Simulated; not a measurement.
# Electron bands of GaSe, by element

A single layer of GaSe with a hexagonal cell, 4.9 Å from its lowest to its highest nuclei; a = 3.742 Å in the plane. Calculated with the PBE functional and spin–orbit coupling (a plane-wave cutoff of 420 eV and 12 × 12 × 1 k-points). The size of the dots shows how much of each state lies on each element, as shares of the weight projected on atoms.

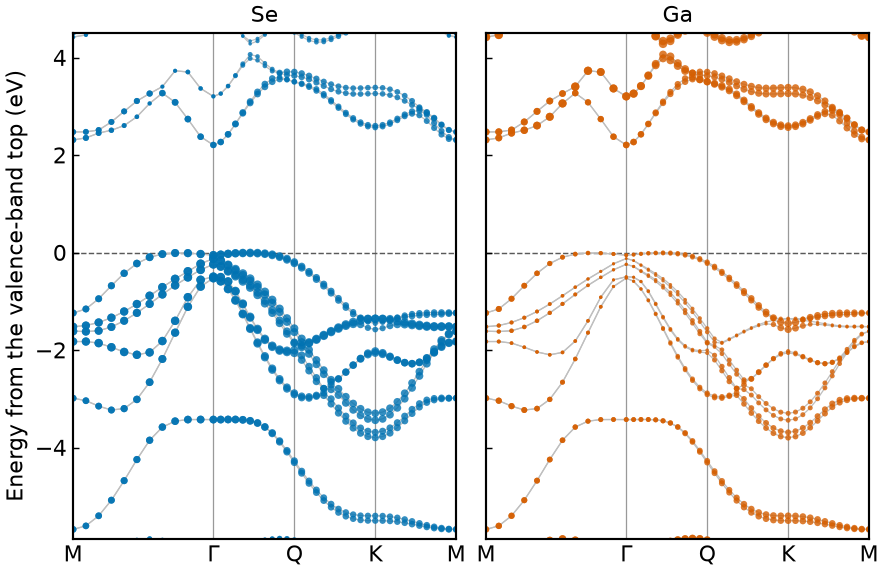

At the valence-band top, between Γ and Q (about 45 % of the way from Γ), 76 % of the weight lies on Se and 24 % on Ga. At the conduction-band bottom, at Γ, 52 % of the weight lies on Ga and 48 % on Se. Along this path the valence-band top lies between Γ and Q (about 45 % of the way from Γ) and the conduction-band bottom at Γ. The gap between them is 2.21 eV and indirect; the smallest vertical gap is 2.26 eV, at Γ. Another maximum, between Γ and M (about 27 % of the way from Γ), lies only 8 meV lower. PBE as a rule gives too small a gap, so the measured one is probably larger.

Run time: 2.3 min on 4 threads of Intel Xeon at 2.50GHz (Skylake/Cascade Lake), shared host (SCF and bands, PBE, spin-orbit, GaSe, 4 atoms, k-mesh 12×12×1, cutoff 420 eV).
